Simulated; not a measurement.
# Polarisability and absorbance of two-dimensional MgSe (model structure), part 2 of 2

Wanted: the polarisability per area and the absorbance of a MgSe (model structure) sheet. The structure is a model built here, which may or may not match a known phase.

DFT, PBE, plane-wave PAW, default files, scalar-relativistic, independent-particle optical response without local fields.

So far: The starting structure; Relaxation.

**3. Ground state and bands**

First the ground state: is it a metal or has it a gap?

This step: DFT, PBE, plane-wave PAW, default files, scalar-relativistic, ground state.

The cell differs from the one that the last finished run ended in (c 30.203 → 17.650 Å).

File input.yaml:

```yaml
crystal:
  lattice:
    - [4.5207997666, 0.0, 0.0]
    - [0.0, 4.5207997666, 0.0]
    - [0.0, 0.0, 17.65]
  atoms:
    - { symbol: Se, position: [0.0, 0.0, 0.4248437675] }
    - { symbol: Se, position: [0.5, 0.5, 0.5751562325] }
    - { symbol: Mg, position: [0.0, 0.5, 0.5] }
    - { symbol: Mg, position: [0.5, 0.0, 0.5] }
kpoints:
  mp_grid: { grid: [6, 6, 1] }
  band_path:
    path: [[0.5, 0.5, 0.0], [0.0, 0.0, 0.0], [0.0, 0.5, 0.0], [0.5, 0.5, 0.0]]
    npoints: 20
scf:
  occupations: { method: fermi_dirac, width: 0.05 }
  n_extra_bands: 8
hamiltonian:
  xc: pbe
  pseudopotentials: { kind: paw }
output:
  forces: true
  stress: true
  populations: true
  write_bands: true
```

On the command line:

```sh
> dft run input.yaml --threads 4 --pin off --max-ram 8192MiB --backend cpu --events-out ev --progress --plain --runs-dir out
```

Numbers of over 12 decimals in the logs are rounded to 6 here.

Log:

```text
[...]
Crystal: 4 atoms, lattice volume = 360.724 Å³
Basis set: ecut = 420 eV, 7059 PW (Γ), exchange–correlation on 64×64×240 points (8 copies of the dense FFT grid, shifted against one another)
Bands: 34, of which v1, the nominal top of the filled ones, is band 26 counted from 1 (25 counted from 0)
Symmetry: 16 space group operations
[...]
k-points: 10 of 36
[...]
SCF iter   1: F=—  HF=-14790.229236 eV  |F-HF|=—  |Δ(HF+E_count)|=         —  Δρ=5.92e-4  dr2=3.22e-3  ethr=1.77e-3  ⟨swp⟩=9.9  Hψ=1717  notcnv=0  defer=1
[...]
SCF iter   6: F=-14790.234371 eV  HF=-14790.234371 eV  |F-HF|=1.71e-7  |Δ(HF+E_count)|=   7.70e-7  Δρ=2.72e-6  dr2=4.22e-8  ethr=1.92e-10  ⟨swp⟩=17.4  Hψ=1942  notcnv=0
the search or the solves at the SCF's close seem to have found levels that the self-consistency loop had missed (the run counts 1). By its estimate they hold under 1e-12 electrons; where the run keeps them, the occupations were computed again with them
SCF 1 converged in 6 iterations: F = -14790.234371 eV  dr2 = 4.22e-8
[...]
NSCF: frozen V_eff on 61 k-points
SCF converged after 6 iterations
Free energy (F): -14790.234371 eV
[...]
Internal energy: -14790.234371 eV  (E = F + TS)
E sigma→0 (E₀):  -14790.234371 eV
Fermi energy:    -1.703344 eV
[...]
--- Forces (eV/Å), atoms counted from 1 ---
  atom   1  Se     0.00000000     0.00000000     0.01443192
  atom   2  Se     0.00000000     0.00000000    -0.01443192
  atom   3  Mg     0.00000000     0.00000000    -0.00000000
  atom   4  Mg     0.00000000     0.00000000    -0.00000000
  max |Σ_I F_I| component: 6.94e-17 eV/Å
--- Stress (GPa, compression-positive) ---
        0.012920       0.000000       0.000000
        0.000000       0.012920       0.000000
        0.000000       0.000000      -0.017007
  P = ⅓ Tr σ = 0.0029 GPa (0.029 kbar)
--- Band table (eV; the first three rows and the last of 10) ---
  k-point 0: bands = [... 22 lower, -4.9406, -3.8122, -3.6929, -3.6929, -0.0706, 0.6086, 0.6770, 2.7254, ... 4 higher]
  k-point 1: bands = [... 22 lower, -4.8430, -3.8857, -3.7438, -3.6201, 0.4235, 0.6726, 1.3754, 2.7564, ... 4 higher]
  k-point 2: bands = [... 22 lower, -4.5773, -3.9205, -3.9150, -3.5282, 0.7429, 1.0745, 2.8650, 2.8840, ... 4 higher]
  k-point 9: bands = [... 22 lower, -4.4692, -4.4692, -4.3360, -4.3360, 1.1462, 1.1462, 2.8472, 2.8472, ... 4 higher]
--- Löwdin populations: 4 sites ---
  site symbol       q [e]
     0     Se     17.1869
     1     Se     17.1869
     2     Mg      8.6217
     3     Mg      8.6217
  spilling = 0.007364 (of n_electrons = 52.000000)
```

It took 4 s on 4 threads of Intel Xeon Platinum 8488C (Sapphire Rapids), shared host; peak memory 0.94 GiB.

Numbers from this step:

| Property | Result |
| --- | --- |
| free energy | -14790.2344 eV |
| Fermi energy | -1.703 eV |
| gap by band count | 3.394 eV |
| electrons | 52 |
| symmetry operations | 16 |
| gap on the k-mesh | 3.394 eV |
| gap on the path | 3.345 eV |
| least direct gap on the path | 3.622 eV |

There is a gap, 3.34 eV on the path, so no carriers' term is needed. The cell is left with forces up to 0.01 eV/Å after its relaxation.

Electronic bands along the path, in eV, zero at the Fermi level; v1 is the highest filled band, c1 the lowest empty one:

| point | v4 | v3 | v2 | v1 | c1 | c2 | c3 | c4 |
| --- | --- | --- | --- | --- | --- | --- | --- | --- |
| M | -2.77 | -2.77 | -2.63 | -2.63 | 2.85 | 2.85 | 4.55 | 4.55 |
| Γ | -3.24 | -2.11 | -1.99 | -1.99 | 1.63 | 2.31 | 2.38 | 4.43 |
| X | -2.52 | -2.52 | -1.99 | -1.99 | 2.69 | 2.69 | 4.72 | 4.72 |
| M | -2.77 | -2.77 | -2.63 | -2.63 | 2.85 | 2.85 | 4.55 | 4.55 |

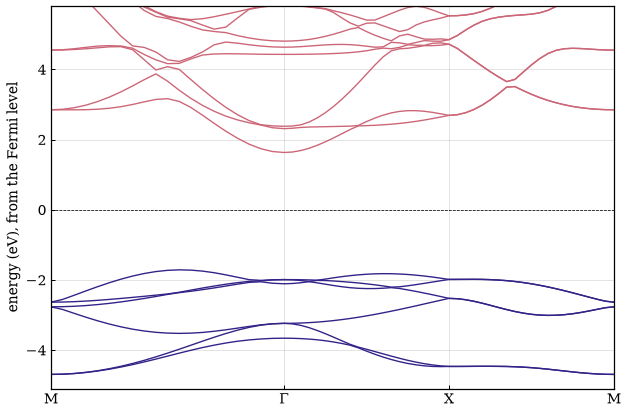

Electronic bands along the path; lines of filled and empty bands in two colours.

**4. Spectrum**

The spectrum is a sum over vertical transitions between filled and empty bands at the fixed density, so many empty bands are needed.

This step: DFT, PBE, plane-wave PAW, default files, scalar-relativistic, independent-particle optical response without local fields.

input.yaml, the sections that differ from step 3:

```yaml
kpoints:
  mp_grid: { grid: [6, 6, 1] }
scf:
  occupations: { method: fixed }
output:
  optics:
    e_range: [0, 12]
    de: 0.05
    sigma: 0.1
    nscf_kmesh: { grid: [10, 10, 1] }
    bands: { spectra_wanted_up_to: 12 }
# crystal, hamiltonian: as in step 3
```

Log:

```text
[...]
Crystal: 4 atoms, lattice volume = 360.724 Å³
Basis set: ecut = 420 eV, 7059 PW (Γ)
Bands: 32, of which v1, the nominal top of the filled ones, is band 26 counted from 1 (25 counted from 0)
Symmetry: 16 space group operations
[...]
k-points: 10 of 36
[...]
SCF iter   1: F=—  HF=-14790.230059 eV  |F-HF|=—  |Δ(HF+E_count)|=         —  Δρ=5.91e-4  dr2=2.70e-3  ethr=1.77e-3  ⟨swp⟩=5.5  Hψ=1237  notcnv=0  defer=37
[...]
SCF iter   9: F=-14790.234374 eV  HF=-14790.234374 eV  |F-HF|=2.91e-11  |Δ(HF+E_count)|=  4.00e-11  Δρ=2.86e-8  dr2=7.90e-12  ethr=1.00e-12  ⟨swp⟩=15.5  Hψ=1580  notcnv=0
SCF 1 converged in 9 iterations: F = -14790.234374 eV  dr2 = 7.90e-12
[...]
output.optics: what the bands over the 69 summed would add to eps1, eps2 and the energy-loss function is held between a lower and an upper bound (9 Lanczos steps). eps1, eps2 and their loss function (loss_summed_bands) are given on every row as the summed bands alone make them. Along an axis, on a row where the two bounds hold the loss function to about 1 % of the greater of itself and 0.5 % of |1/eps|, its cell (loss_completed) is given, with the completed eps1 and eps2 that it is formed of (a cell that is left empty reads nan in the table and null in the record). The two bounds hold it so along every axis on all 241 rows up to 12.000 eV. [rest of the remark cut]
SCF converged after 9 iterations
Free energy (F): -14790.234374 eV
[...]
Internal energy: -14790.234374 eV  (E = F + TS)
E sigma→0 (E₀):  -14790.234374 eV
Fermi energy:    -3.464963 eV
[...]
--- Band table (eV; the first three rows and the last of 10) ---
  k-point 0: bands = [... 22 lower, -4.9407, -3.8124, -3.6930, -3.6930, -0.0708, 0.6086, 0.6768, 2.7241, ... 2 higher]
  k-point 1: bands = [... 22 lower, -4.8431, -3.8858, -3.7440, -3.6203, 0.4233, 0.6724, 1.3753, 2.7556, ... 2 higher]
  k-point 2: bands = [... 22 lower, -4.5774, -3.9206, -3.9152, -3.5283, 0.7427, 1.0744, 2.8648, 2.8833, ... 2 higher]
  k-point 9: bands = [... 22 lower, -4.4694, -4.4694, -4.3361, -4.3361, 1.1460, 1.1460, 2.8471, 2.8471, ... 2 higher]
```

Wall time 19 s (4 threads); peak memory 1.4 GiB; 70 s of CPU time.

Read-outs, printed or worked out from the files:

| Property | Result |
| --- | --- |
| static polarisability along x | 1.777 Å |
| onset (0.5 % absorbance, or the direct gap if higher) | 3.622 eV |
| strongest absorbance peak | 5.555 eV |
| peak absorbance | 21.07 % |
| least direct gap on the mesh | 3.622 eV |
| bands summed | 69 |
| spectra valid up to | 16.49 eV |
| program's estimate of the k-sum error in Im epsilon | 0.05 % |
| electrons in the f-sum | 16.01 |

The absorbance of the free sheet, E ∥ x or y has structure finer than the step of the table below, so its rows give means over 1 eV, whole bins alone (the curve runs from 0 to 12 eV). Peaks (eV: height): 5.5: 21.1, 7.0: 15.4.

Table of absorbance of the free sheet, E ∥ x or y by photon energy; means over each step:

| photon energy (eV) | absorbance of the free sheet, E ∥ x or y (%) |
| --- | --- |
| 2 | 0 |
| 3 | 0.00387 |
| 4 | 3.07 |
| 5 | 10.3 |
| 6 | 13.2 |
| 7 | 14.4 |
| 8 | 9.02 |
| 9 | 2.86 |
| 10 | 2.18 |
| 11 | 2.09 |

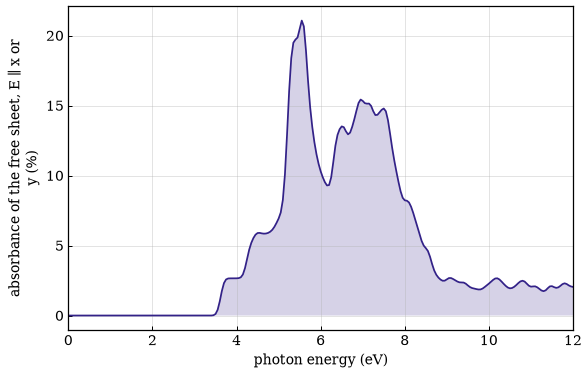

Absorbance of the free sheet, E ∥ x or y, plotted against photon energy.

Im polarisability per area, E ∥ x or y against photon energy; read off at these points:

| photon energy (eV) | Im polarisability per area, E ∥ x or y (Å) |
| --- | --- |
| 3.0 | 0 |
| 3.5 | 0.0500 |
| 4.0 | 1.07 |
| 4.5 | 2.19 |
| 5.0 | 2.35 |
| 5.5 | 7.47 |
| 6.0 | 3.02 |
| 6.5 | 3.80 |
| 7.0 | 4.10 |
| 7.5 | 3.67 |
| 8.0 | 1.77 |
| 8.5 | 0.938 |
| 9.0 | 0.464 |
| 9.5 | 0.363 |
| 10.0 | 0.367 |
| 10.5 | 0.297 |
| 11.0 | 0.301 |
| 11.5 | 0.293 |
| 12.0 | 0.273 |

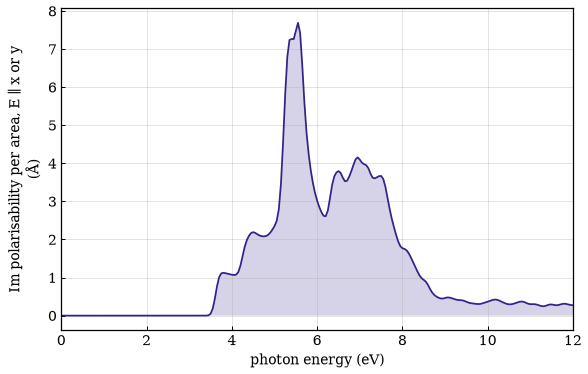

Im polarisability per area, E ∥ x or y, plotted against photon energy.

Re polarisability per area, E ∥ x or y against photon energy:

| photon energy (eV) | Re polarisability per area, E ∥ x or y (Å) |
| --- | --- |
| 0 | 1.78 |
| 1 | 1.83 |
| 2 | 2.03 |
| 3 | 2.54 |
| 4 | 3.37 |
| 5 | 4.35 |
| 6 | -0.735 |
| 7 | -0.763 |
| 8 | -2.37 |
| 9 | -1.47 |
| 10 | -0.855 |
| 11 | -0.713 |
| 12 | -0.514 |

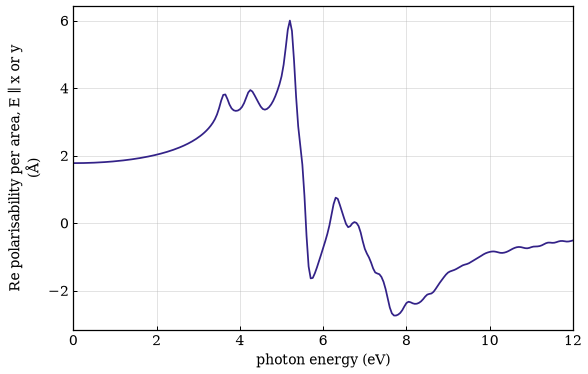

Re polarisability per area, E ∥ x or y against photon energy.

**5. Static response with local fields**

Perturbation theory gives the static response with local fields and the functional's kernel, and it needs no empty bands.

This step: DFT, PBE, plane-wave PAW, default files, scalar-relativistic, static field response by perturbation theory with local fields.

input.yaml, the sections that differ from step 4:

```yaml
crystal:
  lattice:
    - [4.5207997666, 0.0, 0.0]
    - [0.0, 4.5207997666, 0.0]
    - [0.0, 0.0, 17.65]
  atoms:
    - { symbol: Se, position: [0.0, 0.0, 0.4248437675] }
    - { symbol: Se, position: [0.5, 0.5, 0.5751562325] }
    - { symbol: Mg, position: [0.0, 0.5, 0.5] }
    - { symbol: Mg, position: [0.5, 0.0, 0.5] }
  periodic: [true, true, false]
dielectric: {}
# kpoints, scf, hamiltonian: as in step 4
# output: removed
```

Log:

```text
[...]
Warning: crystal.symmetry: narrowed to the stabiliser of the run's FFT grids — unitary ops 16 → 8. A dielectric: run reduces its k-points by its symmetry operations and, unless it solves one direction alone, fills in the field directions that it does not solve by them, which is exact only for operations that map its FFT grids onto themselves: under any other, a row that it fills in would bear another direction's share of the grids' error, or an atom's Born charges a like atom's. Excluded: 8 operations. The run can therefore solve more perturbations, solve them on more k-points, or both, and cost more. [rest of the remark cut]
[...]
Crystal: 4 atoms, lattice volume = 594.858 Å³
Basis set: ecut = 420 eV, 11657 PW (Γ), exchange–correlation on 64×64×400 points (8 copies of the dense FFT grid, shifted against one another)
Bands: 32, of which v1, the nominal top of the filled ones, is band 26 counted from 1 (25 counted from 0)
Symmetry: 16 space group operations
k-points: 16 of 36 (irreducible under 2 space group operations, time reversal used)
[...]
SCF iter   1: F=—  HF=-14790.232281 eV  |F-HF|=—  |Δ(HF+E_count)|=         —  Δρ=4.36e-4  dr2=2.08e-3  ethr=1.77e-3  ⟨swp⟩=7.2  Hψ=2196  notcnv=0  defer=63
[...]
SCF iter   8: F=-14790.234372 eV  HF=-14790.234372 eV  |F-HF|=6.53e-10  |Δ(HF+E_count)|=   3.80e-9  Δρ=6.58e-8  dr2=3.17e-11  ethr=1.00e-12  ⟨swp⟩=27.9  Hψ=3771  notcnv=0
SCF 1 converged in 8 iterations: F = -14790.234372 eV  dr2 = 3.17e-11
[...]
DFPT response loops at Γ: preconditioner auto → none (the input reference at scf.mixing.eps_inf says where Resta's filter doesn't serve); β = 0.50; Broyden in place of MSR1
── the response to a field inside a basis, on 6×6×1 k-points: an SCF that follows is theirs, and a resumed run solves both again ──
Bands: 27, of which v1, the nominal top of the filled ones, is band 26 counted from 1 (25 counted from 0)
k-points: 6 of 36 (irreducible under 8 space group operations)
[...]
Eigensolver: Dense (6 Hₖ)
SCF iter   1: F=—  HF=-14790.223665 eV  |F-HF|=—  |Δ(HF+E_count)|=         —  Δρ=3.20e-5  dr2=2.01e-6  ethr=1.00e-1
[...]
SCF iter   3: F=-14790.223670 eV  HF=-14790.223670 eV  |F-HF|=2.21e-9  |Δ(HF+E_count)|=   1.35e-6  Δρ=1.43e-6  dr2=1.12e-8  ethr=1.02e-9
SCF 1 converged in 3 iterations: F = -14790.223670 eV  dr2 = 1.12e-8
[...]
SCF converged after 8 iterations
Free energy (F): -14790.234372 eV
[...]
Internal energy: -14790.234372 eV  (E = F + TS)
E sigma→0 (E₀):  -14790.234372 eV
Fermi energy:    -6.589195 eV
[...]
--- Band table (eV; the first three rows and the last of 16) ---
  k-point 0: bands = [... 22 lower, -8.0649, -6.9366, -6.8172, -6.8172, -3.1949, -2.5157, -2.4473, -0.4543 (-0.4571°), ... 2 higher]
  k-point 1: bands = [... 22 lower, -7.9673, -7.0100, -6.8682, -6.7445, -2.7008, -2.4518, -1.7489 (-1.7489°), -0.4004 (-0.4016°), ... 2 higher]
  k-point 2: bands = [... 22 lower, -7.7016, -7.0448, -7.0394, -6.6526, -2.3815, -2.0498, -0.2623, -0.2355, ... 2 higher]
  k-point 15: bands = [... 22 lower, -7.5936, -7.5936, -7.4604, -7.4604, -1.9782, -1.9782, -0.2772, -0.2772, ... 2 higher]
  ° read free of the cell's end (the report's vacuum.weakly_bound_levels)
--- Dielectric response (ions clamped): 3 representative field directions + reference, inside a basis on a mesh of 36 k-points (Σ response iterations 15) ---
  ε∞ (high-frequency dielectric tensor):
        1.658134     0.000000     0.000000
        0.000000     1.658134     0.000000
        0.000000     0.000000     1.143442
  α∞ (the layer's polarisability for a field applied outside it; Å, Gaussian; ε∞ is over the cell's 29.106 Å):
        1.524360     0.000000     0.000000
        0.000000     1.524360     0.000000
        0.000000     0.000000     0.332238
  Born effective charges Z* (e; rows j = field, columns β = displacement):
    site 0:
        -2.07348   -0.00000    0.00000
        -0.00000   -2.07348   -0.00000
         0.00000    0.00000   -0.23147
    site 1:
        -2.07348   -0.00000   -0.00000
        -0.00000   -2.07348    0.00000
        -0.00000   -0.00000   -0.23147
    site 2:
         2.07348    0.00000    0.00000
         0.00000    2.07348   -0.00000
        -0.00000    0.00000    0.23147
    site 3:
         2.07348    0.00000    0.00000
         0.00000    2.07348    0.00000
         0.00000    0.00000    0.23147
  Z* charge neutrality: 3.480e-3 e pre-enforcement
  solved inside a basis spanned on kpoints, on 6×6×1 k-points, its susceptibility summed on 10×10×1: ε∞ is read to err by 2.7e-3, Z* by 1.9e-2 e (field_mesh: kpoints solves on kpoints); Z* is corrected for what the basis lacks
```

It took 38 s on 4 threads; peak memory 2.1 GiB.

Numbers from this step:

```
static polarisability along x : 1.524 Å
```

Polarisability per area with local fields (Å):

```
1.52 0.00 0.00
0.00 1.52 0.00
0.00 0.00 0.33
```

Diagonal elements. Born, by row:

| atom | Z*xx (e) | Z*yy (e) | Z*zz (e) |
| --- | --- | --- | --- |
| Se1 | -2.073 | -2.073 | -0.231 |
| Se2 | -2.073 | -2.073 | -0.231 |
| Mg3 | 2.073 | 2.073 | 0.231 |
| Mg4 | 2.073 | 2.073 | 0.231 |

The principal values of the polarisability per area with local fields are 0.33, 1.52 and 1.52 Å.

**6. What came out**

| Quantity | Value |
| --- | --- |
| gap on the path | 3.34 eV |
| least direct gap on the path | 3.62 eV |
| static polarisability along x | 1.78 Å |
| onset (0.5 % absorbance, or the direct gap if higher) | 3.62 eV |
| strongest absorbance peak | 5.55 eV |
| peak absorbance | 21.1 % |
| static polarisability along x (static response with local fields) | 1.52 Å |

**Reading.** At this level (PBE, independent particles) the MgSe sheet has a static in-plane polarisability of 1.78 Å (1.52 Å with local fields) and absorbs 0.0 % of green light at normal incidence. The gap is indirect (3.34 eV), so absorption without phonons can begin only at the direct gap of 3.62 eV. Lines 0.1 eV wide carry a tail of absorption under the direct gap, past the threshold already at 3.56 eV. In the base run the highest peak of the absorbance is 21.1 % of normally incident light, at 5.55 eV (E ∥ x, up to 12 eV). With local fields and the functional's kernel the static response is 1.52 against 1.78 for independent particles (-14 %). In the base spectrum excitons and phonon-assisted transitions are missing, and so are local fields; PBE gaps are as a rule too small, which pulls the onset down and the polarisability up. In the base run ε includes the program's bounded estimate of what the bands above those summed add. In the base run the cell is 17.6 Å high, and the in-plane polarisability is (ε − 1) times that height over 4π; a run in another cell uses its own height.

[Logs are printed without paths, hosts, clocks, repeated set-up lines and the standing remarks that a program may print on its own settings, such as how far it seeks lower states.]

[Hosts, paths, dates, database ids (printed as entryN), source tags and the programs' standing remarks are cut or masked in the printed files.]
